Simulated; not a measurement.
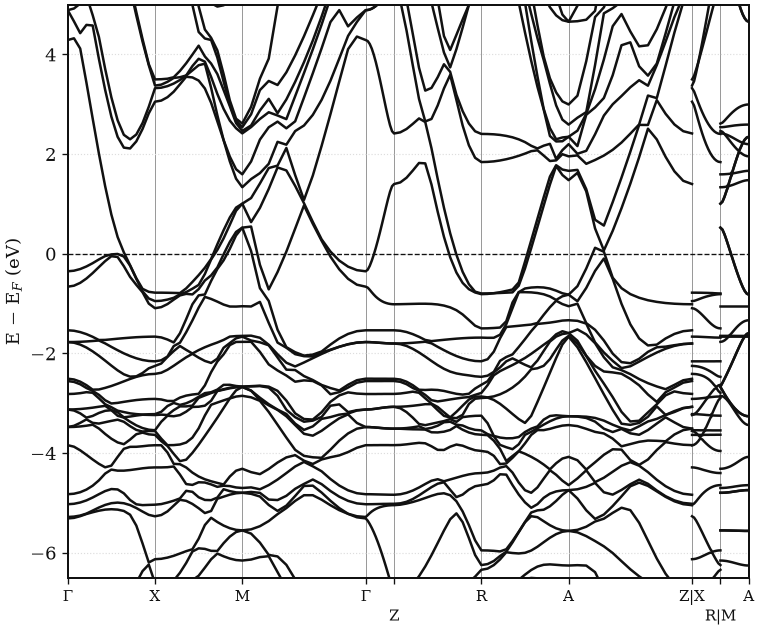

Band structure. Energies are counted from the Fermi level.

Structure: Al3NiPd2, space group P4/mmm, 6 atoms in the cell; a = 2.99 Å, b = 2.99 Å, c = 9.21 Å, α = 90.00°, β = 90.00°, γ = 90.00°.

Level of theory: DFT PBE, scalar-relativistic, plane waves, PAW, no spin polarisation, 12×12×4 k mesh, Gaussian smearing of 0.1 eV.

Q: Does this material conduct, going by its bands?

A: A metal: 4 bands cross the Fermi level along this path.

Q: Which levels at M lie nearest to the Fermi level?

A: At M the nearest levels lie 1.05 eV below and 0.52 eV above the Fermi level.

The run has no spin polarisation, so a magnetic state may lie lower. The structure is an invented one, so it need not be a known or stable phase.

The PBE single point behind this (6 atoms in its input) took 51 s on one thread of Intel Xeon 6975P-C (Granite Rapids), with a peak memory of 0.63 GiB. The host was shared, so the time is rough. The program was a development build.
